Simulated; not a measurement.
# SiC4: what a guessed cell relaxes into, part 2 of 3

The task: take a trial cell of SiC4 to zero force and stress.

DFT PBE, scalar-relativistic, plane waves, PAW. Earlier steps stand in the parts before.

### 4 Coarse relaxation

File input.yaml:

```yaml
crystal:
  lattice:
    - [4.55385515, 0.0, 0.0]
    - [0.0, 4.45291076, 0.0]
    - [-1.05816931, 0.0, 6.5011521]
  atoms:
    - { symbol: Si, position: [0.0, 0.5, 0.5] }
    - { symbol: Si, position: [0.0, 0.0, 0.0] }
    - { symbol: C, position: [0.60002315, 0.39872363, 0.89923149] }
    - { symbol: C, position: [0.39997685, 0.89872363, 0.60076851] }
    - { symbol: C, position: [0.73645079, 0.71062088, 0.74753726] }
    - { symbol: C, position: [0.26354921, 0.21062088, 0.75246274] }
    - { symbol: C, position: [0.26354921, 0.28937912, 0.25246274] }
    - { symbol: C, position: [0.73645079, 0.78937912, 0.24753726] }
    - { symbol: C, position: [0.60002315, 0.10127637, 0.39923149] }
    - { symbol: C, position: [0.39997685, 0.60127637, 0.10076851] }
basis:
  ecutwfc: 420
kpoints:
  mp_grid: { grid: [4, 4, 4] }
hamiltonian:
  xc: pbe
scf:
  occupations: { method: gaussian, width: 0.1 }
  lower_state_search: "off"
output:
  forces: true
  stress: true
  eigenvalues: true
relax:
  adjacent_minimum: "off"
  f_tol: 0.04
  max_steps: 70
  cell: { stress_tol: 0.4 }
```

Run with:

```console
dft run input.yaml --threads 1 --pin off --max-ram 2560MiB --backend cpu --events-out ev --progress --plain --runs-dir out
```

The log of the run:

```text
Warning: RAYON_NUM_THREADS=1 ignored (pool sized by the plan → 1); use --threads N
Engine: dft, aarch64-unknown-linux-gnu
Pseudopotentials: kind: paw
Pseudopotential: Si, paw, valence charge 4, recommended cutoff 420 eV (normal), Si.paw
Pseudopotential: C, paw, valence charge 4, recommended cutoff 420 eV (normal), C.paw
Functional definition: PBE
  parameter kappa = 0.804
  parameter beta = 0.06672455060314922
  exchange = pbe_x(kappa = kappa, mu = beta*pi^2/3)
  correlation = pbe_c(beta = beta)
Crystal: 10 atoms, lattice volume = 131.830 Å³
Basis set: ecut = 420 eV, 2593 PW (Γ), exchange–correlation on 64×60×90 points (8 copies of the dense FFT grid, shifted against one another)
Bands: 30, of which v1, the nominal top of the filled ones, is band 20 counted from 1 (19 counted from 0)
Symmetry: 4 space group operations
Space group: P21/c (ITA 14), of the structure as read, at distance tolerance 5.1e-5 Å
k-points: 30 of 64
Non-local potential: Si, projectors of the file, l = 0: 2, l = 1: 2, l = 2: 2
Non-local potential: C, projectors of the file, l = 0: 2, l = 1: 2, l = 2: 1
PAW form: soft (Blöchl's): semilocal exchange-correlation on the pseudo side does not see the compensation charge
PAW one-centre angular grid: Si, 110 points (default); XC on 64 Gauss nodes
PAW one-centre angular grid: C, 110 points (default); XC on 64 Gauss nodes
Initial density: superposition of atomic densities (neutral atoms: chi_scale 0, normalization atom), corrected by the library's trained network
Initial wavefunctions: pseudopotential atomic-orbital guess
Functional: x = pbe(κ = 0.804, μ = 0.2195149727645171), c = pbe(β = 0.06672455060314922)
SCF iter   1: F=—  HF=-3256.073511 eV  |F-HF|=—  |Δ(HF+E_count)|=         —  Δρ=4.56e-3  dr2=2.25e-2  ethr=1.77e-3  ⟨swp⟩=6.0  Hψ=4103  notcnv=0  defer=33
preconditioner: auto → Kerker (q_TF=auto, 2.236 Å⁻¹)  [metal: Δε(μ)=0.008 eV  Ē_g=8.867 eV  σ=0.100 eV  W_gap=0.04  n_scr=26 (ndim 8)  ℏωp=20.5 eV  f_vac=0.000  D(μ)=5.93/eV (n_scr^D=46)]
SCF iter   2: F=—  HF=-3256.070790 eV  |F-HF|=—  |Δ(HF+E_count)|=   2.72e-3  Δρ=2.38e-3  dr2=6.06e-3  ethr=5.61e-5  ⟨swp⟩=1.3  Hψ=1153  notcnv=0  defer=47
SCF iter   3: F=—  HF=-3256.071242 eV  |F-HF|=—  |Δ(HF+E_count)|=   4.52e-4  Δρ=4.56e-4  dr2=3.68e-4  ethr=1.52e-5  ⟨swp⟩=2.8  Hψ=1433  notcnv=0  defer=47
SCF iter   4: F=—  HF=-3256.071354 eV  |F-HF|=—  |Δ(HF+E_count)|=   1.11e-4  Δρ=1.43e-4  dr2=3.70e-5  ethr=9.21e-7  ⟨swp⟩=2.8  Hψ=1492  notcnv=0  defer=47
SCF iter   5: F=—  HF=-3256.071441 eV  |F-HF|=—  |Δ(HF+E_count)|=   8.72e-5  Δρ=3.58e-5  dr2=2.78e-6  ethr=9.24e-8  ⟨swp⟩=2.4  Hψ=1370  notcnv=0  defer=47
SCF iter   6: F=—  HF=-3256.071442 eV  |F-HF|=—  |Δ(HF+E_count)|=   1.40e-6  Δρ=7.80e-6  dr2=1.23e-7  ethr=6.95e-9  ⟨swp⟩=2.1  Hψ=1328  notcnv=0  defer=47
SCF iter   7: F=-3256.071442 eV  HF=-3256.071442 eV  |F-HF|=4.73e-9  |Δ(HF+E_count)|=   7.15e-8  Δρ=2.15e-6  dr2=1.01e-8  ethr=2.50e-10  ⟨swp⟩=9.8  Hψ=3980  notcnv=0
SCF 1 converged in 7 iterations: F = -3256.071442 eV  dr2 = 1.01e-8
relax step   1: F+E_penalty+E_count = -3256.07144221 eV  Δ(F+E_penalty+E_count) = +0.000e0 eV  max|allowed force component| = 3.021e0 eV/Å  Δτ_max = 0.0000 Å  P = -48.322 GPa  Ω = 131.830 Å³  (7 SCF iters, dr2 threshold 1.00e-7 eV, accepted)
Crystal: 10 atoms, lattice volume = 114.837 Å³
Basis set: ecut = 420 eV, 2243 PW (Γ), exchange–correlation on 64×60×90 points (8 copies of the dense FFT grid, shifted against one another)
Initial density: handed on by an earlier stage of this run
Initial wavefunctions: those handed on with the density
iter 1 solved again at ethr=1.40e-3 eV; its pass at ethr=3.10e-3 eV (dr2=5.60e-1 eV) is discarded
SCF iter   1: F=—  HF=-3263.287541 eV  |F-HF|=—  |Δ(HF+E_count)|=         —  Δρ=2.11e-2  dr2=5.66e-1  ethr=1.40e-3  ⟨swp⟩=2.2  Hψ=5549  notcnv=0
preconditioner: auto → Kerker (q_TF=auto, 2.289 Å⁻¹)  [metal: Δε(μ)=0.048 eV  Ē_g=10.165 eV  σ=0.100 eV  W_gap=0.26  n_scr=24 (ndim 8)  ℏωp=21.9 eV  f_vac=0.000  D(μ)=4.66/eV (n_scr^D=36)]
SCF iter   2: F=—  HF=-3263.176163 eV  |F-HF|=—  |Δ(HF+E_count)|=   1.11e-1  Δρ=1.07e-2  dr2=1.48e-1  ethr=1.40e-3  ⟨swp⟩=2.0  Hψ=1138  notcnv=0
SCF iter   3: F=—  HF=-3263.138238 eV  |F-HF|=—  |Δ(HF+E_count)|=   3.79e-2  Δρ=1.78e-3  dr2=3.99e-3  ethr=3.69e-4  ⟨swp⟩=2.7  Hψ=1700  notcnv=0
SCF iter   4: F=—  HF=-3263.139480 eV  |F-HF|=—  |Δ(HF+E_count)|=   1.24e-3  Δρ=5.90e-4  dr2=5.19e-4  ethr=9.99e-6  ⟨swp⟩=2.3  Hψ=1447  notcnv=0
SCF iter   5: F=—  HF=-3263.139881 eV  |F-HF|=—  |Δ(HF+E_count)|=   4.01e-4  Δρ=1.27e-4  dr2=1.87e-5  ethr=1.30e-6  ⟨swp⟩=2.9  Hψ=1665  notcnv=0
SCF iter   6: F=-3263.139903 eV  HF=-3263.139903 eV  |F-HF|=4.87e-7  |Δ(HF+E_count)|=   2.13e-5  Δρ=2.00e-5  dr2=4.13e-7  ethr=2.50e-9  ⟨swp⟩=6.3  Hψ=5144  notcnv=0
SCF 2 converged in 6 iterations: F = -3263.139903 eV  dr2 = 4.13e-7
relax step   2: F+E_penalty+E_count = -3263.13990309 eV  Δ(F+E_penalty+E_count) = -7.068e0 eV  max|allowed force component| = 2.926e0 eV/Å  Δτ_max = 0.0754 Å  P = -49.666 GPa  Ω = 114.837 Å³  energy of the carried Pulay correction = +2.961e-2 eV  (6 SCF iters, dr2 threshold 1.00e-6 eV, accepted)
Crystal: 10 atoms, lattice volume = 100.070 Å³
Basis set: ecut = 420 eV, 1947 PW (Γ), exchange–correlation on 64×60×90 points (8 copies of the dense FFT grid, shifted against one another)
iter 1 solved again at ethr=3.03e-3 eV; its pass at ethr=3.10e-3 eV (dr2=1.21e0 eV) is discarded
SCF iter   1: F=—  HF=-3269.687735 eV  |F-HF|=—  |Δ(HF+E_count)|=         —  Δρ=3.23e-2  dr2=1.22e0  ethr=3.03e-3  ⟨swp⟩=1.9  Hψ=5582  notcnv=0
preconditioner: auto → Kerker (q_TF=auto, 2.342 Å⁻¹)  [metal: Δε(μ)=0.038 eV  Ē_g=11.593 eV  σ=0.100 eV  W_gap=0.21  n_scr=24 (ndim 8)  ℏωp=23.5 eV  f_vac=0.000  D(μ)=2.00/eV (n_scr^D=12)]
SCF iter   2: F=—  HF=-3269.401591 eV  |F-HF|=—  |Δ(HF+E_count)|=   2.86e-1  Δρ=1.48e-2  dr2=2.45e-1  ethr=3.03e-3  ⟨swp⟩=3.0  Hψ=1548  notcnv=0
SCF iter   3: F=—  HF=-3269.329103 eV  |F-HF|=—  |Δ(HF+E_count)|=   7.25e-2  Δρ=3.54e-3  dr2=1.44e-2  ethr=6.11e-4  ⟨swp⟩=3.4  Hψ=1815  notcnv=0  defer=10
SCF iter   4: F=—  HF=-3269.327682 eV  |F-HF|=—  |Δ(HF+E_count)|=   1.42e-3  Δρ=1.38e-3  dr2=2.11e-3  ethr=3.60e-5  ⟨swp⟩=2.1  Hψ=1501  notcnv=0  defer=10
SCF iter   5: F=—  HF=-3269.328288 eV  |F-HF|=—  |Δ(HF+E_count)|=   6.06e-4  Δρ=3.16e-4  dr2=1.04e-4  ethr=5.28e-6  ⟨swp⟩=2.2  Hψ=1474  notcnv=0  defer=10
SCF iter   6: F=—  HF=-3269.328366 eV  |F-HF|=—  |Δ(HF+E_count)|=   7.71e-5  Δρ=5.60e-5  dr2=2.70e-6  ethr=2.61e-7  ⟨swp⟩=2.1  Hψ=1383  notcnv=0  defer=10
SCF iter   7: F=-3269.328369 eV  HF=-3269.328369 eV  |F-HF|=3.24e-8  |Δ(HF+E_count)|=   3.01e-6  Δρ=1.07e-5  dr2=1.65e-7  ethr=2.50e-9  ⟨swp⟩=8.9  Hψ=4889  notcnv=0
SCF 3 converged in 7 iterations: F = -3269.328369 eV  dr2 = 1.65e-7
relax step   3: F+E_penalty+E_count = -3269.32836863 eV  Δ(F+E_penalty+E_count) = -6.188e0 eV  max|allowed force component| = 2.356e0 eV/Å  Δτ_max = 0.1003 Å  P = -40.330 GPa  Ω = 100.070 Å³  energy of the carried Pulay correction = +5.888e-2 eV  (7 SCF iters, dr2 threshold 1.00e-6 eV, accepted)
[... from here on, the SCF cycles and remarks between the steps are left out ...]
relax step   4: F+E_penalty+E_count = -3272.60790958 eV  Δ(F+E_penalty+E_count) = -3.280e0 eV  max|allowed force component| = 1.098e0 eV/Å  Δτ_max = 0.1019 Å  P = -15.864 GPa  Ω = 87.571 Å³  energy of the carried Pulay correction = +8.675e-2 eV  (7 SCF iters, dr2 threshold 1.00e-6 eV, accepted)
relax step   5: F+E_penalty+E_count = -3272.90953388 eV  Δ(F+E_penalty+E_count) = -3.016e-1 eV  max|allowed force component| = 1.058e0 eV/Å  Δτ_max = 0.1421 Å  P = -3.557 GPa  Ω = 82.435 Å³  energy of the carried Pulay correction = +9.913e-2 eV  (6 SCF iters, dr2 threshold 1.00e-6 eV, accepted)
relax step   6: F+E_penalty+E_count = -3273.26061922 eV  Δ(F+E_penalty+E_count) = -3.511e-1 eV  max|allowed force component| = 6.363e-1 eV/Å  Δτ_max = 0.1108 Å  P = +4.131 GPa  Ω = 80.847 Å³  energy of the carried Pulay correction = +1.031e-1 eV  (6 SCF iters, dr2 threshold 1.00e-6 eV, accepted)
relax step   7: F+E_penalty+E_count = -3273.36760829 eV  Δ(F+E_penalty+E_count) = -1.070e-1 eV  max|allowed force component| = 2.472e-1 eV/Å  Δτ_max = 0.0593 Å  P = +1.483 GPa  Ω = 82.727 Å³  energy of the carried Pulay correction = +9.841e-2 eV  (6 SCF iters, dr2 threshold 1.00e-6 eV, accepted)
relax step   8: F+E_penalty+E_count = -3273.40298637 eV  Δ(F+E_penalty+E_count) = -3.538e-2 eV  max|allowed force component| = 6.755e-1 eV/Å  Δτ_max = 0.0694 Å  P = -3.071 GPa  Ω = 84.259 Å³  energy of the carried Pulay correction = +9.467e-2 eV  (6 SCF iters, dr2 threshold 1.00e-6 eV, accepted)
relax step   9: F+E_penalty+E_count = -3273.48244843 eV  Δ(F+E_penalty+E_count) = -7.946e-2 eV  max|allowed force component| = 4.266e-1 eV/Å  Δτ_max = 0.1195 Å  P = +0.964 GPa  Ω = 83.805 Å³  energy of the carried Pulay correction = +9.577e-2 eV  (6 SCF iters, dr2 threshold 1.00e-6 eV, accepted)
relax step  10: F+E_penalty+E_count = -3273.48598788 eV  Δ(F+E_penalty+E_count) = -3.539e-3 eV  max|allowed force component| = 1.584e-1 eV/Å  Δτ_max = 0.0328 Å  P = -0.256 GPa  Ω = 84.144 Å³  energy of the carried Pulay correction = +9.495e-2 eV  (5 SCF iters, dr2 threshold 1.00e-6 eV, accepted)
relax step  11: F+E_penalty+E_count = -3273.48890045 eV  Δ(F+E_penalty+E_count) = -2.913e-3 eV  max|allowed force component| = 8.671e-3 eV/Å  Δτ_max = 0.0055 Å  P = +0.012 GPa  Ω = 84.076 Å³  energy of the carried Pulay correction = +9.511e-2 eV  (4 SCF iters, dr2 threshold 1.00e-6 eV, accepted)
relax step  12: F+E_penalty+E_count = -3273.46534226 eV  Δ(F+E_penalty+E_count) = +2.356e-2 eV  max|allowed force component| = 8.350e-3 eV/Å  Δτ_max = 0.0000 Å  P = -0.342 GPa  Ω = 84.076 Å³  stress off target by 4.58e-1 GPa  SCF on the basis re-selected at this cell (its energy is not comparable with the rows above)  (5 SCF iters)
relax step  13: F+E_penalty+E_count = -3273.46581163 eV  Δ(F+E_penalty+E_count) = -4.694e-4 eV  max|allowed force component| = 3.682e-3 eV/Å  Δτ_max = 0.0015 Å  P = -0.059 GPa  Ω = 83.973 Å³  energy of the carried Pulay correction = +3.174e-4 eV  (4 SCF iters, dr2 threshold 5.24e-7 eV, accepted)
iter 1 solved again at ethr=1.47e-7 eV; its pass at ethr=3.10e-3 eV (dr2=5.88e-5 eV) is discarded
SCF iter   1: F=—  HF=-3273.465424 eV  |F-HF|=—  |Δ(HF+E_count)|=         —  Δρ=1.37e-5  dr2=6.70e-8  ethr=1.47e-7  ⟨swp⟩=3.5  Hψ=7116  notcnv=0
preconditioner: auto → Resta (q_TF=auto, 2.411 Å⁻¹)  ε∞=4.9  [insulator: Δε(μ)=0.362 eV  Ē_g=13.010 eV  σ=0.100 eV  W_gap=0.99  n_scr=20 (ndim 8)  ℏωp=25.6 eV  f_vac=0.000  D(μ)=0.03/eV (n_scr^D=0)  ε∞_Penn≈4.9]
SCF iter   2: F=—  HF=-3273.465435 eV  |F-HF|=—  |Δ(HF+E_count)|=   1.13e-5  Δρ=7.61e-6  dr2=2.50e-8  ethr=1.67e-10  ⟨swp⟩=2.8  Hψ=1701  notcnv=0
SCF iter   3: F=-3273.465435 eV  HF=-3273.465435 eV  |F-HF|=2.80e-10  |Δ(HF+E_count)|=   2.36e-8  Δρ=1.82e-6  dr2=2.42e-9  ethr=1.60e-11  ⟨swp⟩=5.0  Hψ=4152  notcnv=0
SCF 14 converged in 3 iterations: F = -3273.465435 eV  dr2 = 2.42e-9
relax step  14: F+E_penalty+E_count = -3273.46543488 eV  Δ(F+E_penalty+E_count) = +3.767e-4 eV  max|allowed force component| = 3.693e-3 eV/Å  Δτ_max = 0.0000 Å  P = -0.063 GPa  Ω = 83.973 Å³  stress off target by 1.27e-1 GPa  SCF on the basis re-selected at this cell (its energy is not comparable with the rows above)  (3 SCF iters)
basis re-selected at this cell: Δ(F+E_penalty+E_count) = +3.767e-4 eV, ΔP = -0.004 GPa vs the last step (what re-selecting the basis moved, of the pressure what is left beyond the Pulay correction that the steps carried, after the strain that the cell walked since its last selection, with what the two solves' SCF thresholds leave and, on support functions, any second-order correction that the steps lacked; it is no measure of the basis error at this ecutwfc). This SCF's stress stands 1.27e-1 GPa from its target on what of the cell is left free (relax.cell.stress_tol is 4.00e-1 GPa) and its largest allowed force component is 3.69e-3 eV/Å (relax.f_tol is 4.00e-2 eV/Å): within both
SCF converged after 3 iterations
Free energy (F): -3273.465435 eV
Harris-Foulkes:  -3273.465435 eV  (|F-HF|=2.80e-10)
Internal energy: -3273.465301 eV  (E = F + TS)
E sigma→0 (E₀):  -3273.465368 eV
Entropy (-TS):   -0.000134 eV (-0.013 meV/atom)
Fermi energy:    10.429154 eV
--- Per-component energies (eV) ---
  E_band       = 93.477931
  E_kinetic    = 810.171868
  E_local      = -878.189422  (includes V_loc(G=0)·N_el)
  E_nonlocal   = 265.303423
  E_hartree    = 263.491165
  E_xc         = -497.759682
  E_vxc        = -574.090516  (∫ρ·V_xc dr)
  E_paw        = -1817.920269  (= ΣΔE_a)
  E_vpaw       = -56.699674  (= ΣTr[D̂ρ^β])
  E_aug_tail   = 0.000071  (compensation charges beyond the density's cutoff)
  E_ewald      = -1418.562456
  E_smearing   = -0.000134  (= −TS)
  E_closure    = 0.000000  (closes the sum)
  Σ components = -3273.465435   (vs F -3273.465435, Δ=0.00e0)
--- Forces (eV/Å), atoms counted from 1 ---
  atom   1  Si     0.00000000     0.00000000     0.00000000
  atom   2  Si     0.00000000     0.00000000     0.00000000
  atom   3  C      0.00369280    -0.00213926     0.00121744
  atom   4  C     -0.00369280    -0.00213926    -0.00121744
  atom   5  C     -0.00099491     0.00051919     0.00341559
  atom   6  C      0.00099491     0.00051919    -0.00341559
  atom   7  C      0.00099491    -0.00051919    -0.00341559
  atom   8  C     -0.00099491    -0.00051919     0.00341559
  atom   9  C      0.00369280     0.00213926     0.00121744
  atom  10  C     -0.00369280     0.00213926    -0.00121744
  max |Σ_I F_I| component: 8.67e-19 eV/Å
--- Stress (GPa, compression-positive) ---
       -0.123344       0.000000       0.022738
        0.000000      -0.065359      -0.000000
        0.022742      -0.000000      -0.001219
  P = ⅓ Tr σ = -0.0633 GPa (-0.633 kbar)
--- Band table (eV; the first three rows and the last of 30) ---
  k-point 0: bands = ["-8.8269", "-5.8241", "-5.3880", "-2.8252", "-0.5053", "0.1560", "0.6608", "0.7778", "1.7459", "2.5183", "3.8257", "4.1944", "5.6550", "5.8242", "6.0961", "7.1340", "7.3845", "7.6719", "8.3674", "10.0953", "11.3644", "11.6920", "13.7438", "14.0542", "14.0986", "14.6556", "15.0843", "16.0072", "17.3318", "17.9277"]
  k-point 1: bands = ["-8.6140", "-6.9715", "-4.0222", "-2.6222", "-1.1457", "-0.9122", "1.0246", "1.4308", "2.4230", "2.6128", "3.5243", "4.0452", "5.3459", "5.7609", "6.1225", "6.7318", "6.9279", "7.7526", "9.2314", "9.5332", "11.3705", "12.5104", "13.8755", "14.3068", "14.8562", "14.9514", "15.1305", "15.1867", "16.9418", "17.0017"]
  k-point 2: bands = ["-7.9845", "-7.9845", "-2.4102", "-2.4102", "-2.0311", "-2.0311", "1.6116", "1.6116", "2.5864", "2.5864", "4.0134", "4.0134", "4.8602", "4.8602", "6.4584", "6.4584", "7.4183", "7.4183", "9.2004", "9.2004", "12.8877", "12.8877", "13.4837", "13.4837", "15.3096", "15.3096", "15.5368", "15.5368", "16.4319", "16.4319"]
  k-point 29: bands = ["-6.6645", "-6.6645", "-4.6253", "-4.6253", "-0.9028", "-0.9028", "-0.1006", "-0.1006", "1.2874", "1.2874", "3.6049", "3.6049", "5.6447", "5.6447", "7.7833", "7.7833", "7.9154", "7.9154", "9.5149", "9.5149", "12.8018", "12.8018", "13.5255", "13.5255", "15.1601", "15.1601", "18.5421", "18.5421", "19.1807", "19.1807"]
--- Relaxed structure (12 steps of the walk, 12 accepted, 2 SCFs on fresh bases) ---
  F+E_penalty+E_count = -3273.46543488 eV   max|allowed force component| = 3.693e-3 eV/Å   (the final SCF, on the basis selected at the relaxed cell)
  cell:  # Å, volume = 83.9725 Å³
    - [3.77843324219415, -3.338143010256811e-17, 0.30067319234204]
    - [-3.264147066423784e-17, 3.9183837783709934, 1.198163789262913e-16]
    - [-0.4487406546001995, 1.8268605633615176e-16, 5.6360600656487465]
  atoms:
    - { symbol: Si, position: [-6.938893903907228e-18, 0.49999999999999994, 0.5] }
    - { symbol: Si, position: [-1.705094965175377e-20, -1.833417016157729e-18, -7.337914089006193e-20] }
    - { symbol: C, position: [0.49993496257787884, 0.5000589973483028, 0.8771568386521512] }
    - { symbol: C, position: [0.500065037422121, 1.0000589973483023, 0.6228431613478487] }
    - { symbol: C, position: [0.7254602549024941, 0.7500070964529917, 0.7499859625865405] }
    - { symbol: C, position: [0.27453974509750595, 0.2500070964529917, 0.7500140374134596] }
    - { symbol: C, position: [0.274539745097506, 0.2499929035470083, 0.2500140374134597] }
    - { symbol: C, position: [0.7254602549024939, 0.7499929035470082, 0.2499859625865404] }
    - { symbol: C, position: [0.49993496257787895, -5.899734830278557e-5, 0.3771568386521512] }
    - { symbol: C, position: [0.5000650374221209, 0.499941002651697, 0.1228431613478488] }
```

Run time: 2 min. Hardware: 1 thread of Arm Neoverse V1, shared host; peak memory 0.39 GiB.

Step by step:

```csv
step,energy from step 1 (eV/cell),largest force component (eV/Å),pressure (GPa),volume (Å³)
1,0.0000,3.0212,-48.32,131.83
2,-7.0685,2.9265,-49.67,114.84
3,-13.2569,2.3556,-40.33,100.07
4,-16.5365,1.0980,-15.86,87.57
5,-16.8381,1.0581,-3.56,82.44
6,-17.1892,0.6363,4.13,80.85
7,-17.2962,0.2472,1.48,82.73
8,-17.3315,0.6755,-3.07,84.26
9,-17.4110,0.4266,0.96,83.80
10,-17.4145,0.1584,-0.26,84.14
11,-17.4175,0.0087,0.01,84.08
12,-17.3939,0.0083,-0.34,84.08
13,-17.3944,0.0037,-0.06,83.97
14,-17.3940,0.0037,-0.06,83.97
```

Step 1 is the start. Steps 12, 14 each repeat the geometry before them on a plane-wave basis chosen anew, so the energy can jump there without any move.

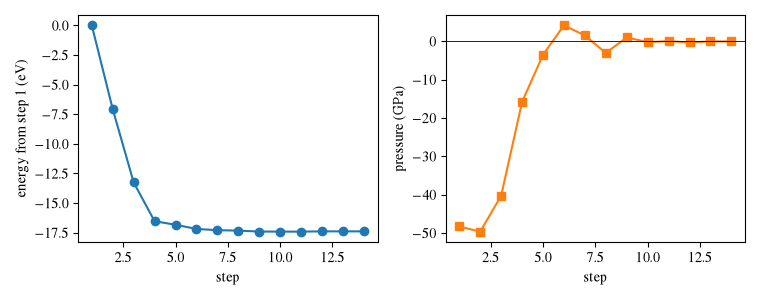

Energy and pressure along the relaxation.

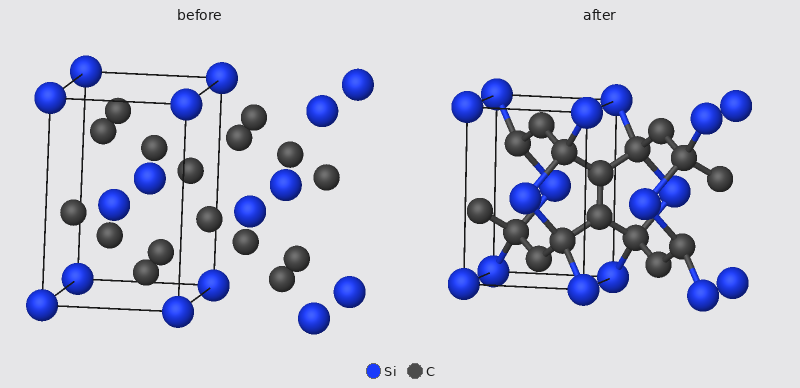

Before and after, at one scale.

|  | before | after | change |
| --- | --- | --- | --- |
| a (Å) | 4.554 | 3.790 | -16.8 % |
| b (Å) | 4.453 | 3.918 | -12.0 % |
| c (Å) | 6.587 | 5.654 | -14.2 % |
| β (°) | 99.24 | 90.00 | -9.3 % |
| volume (Å³/atom) | 13.18 | 8.40 | -36.3 % |
| shortest distance (Å) | 1.873 | 1.389 | -25.8 % |
| space group (0.01 Å) | P2_1/c | Pmna | changed |

[end of part 2 of 3]
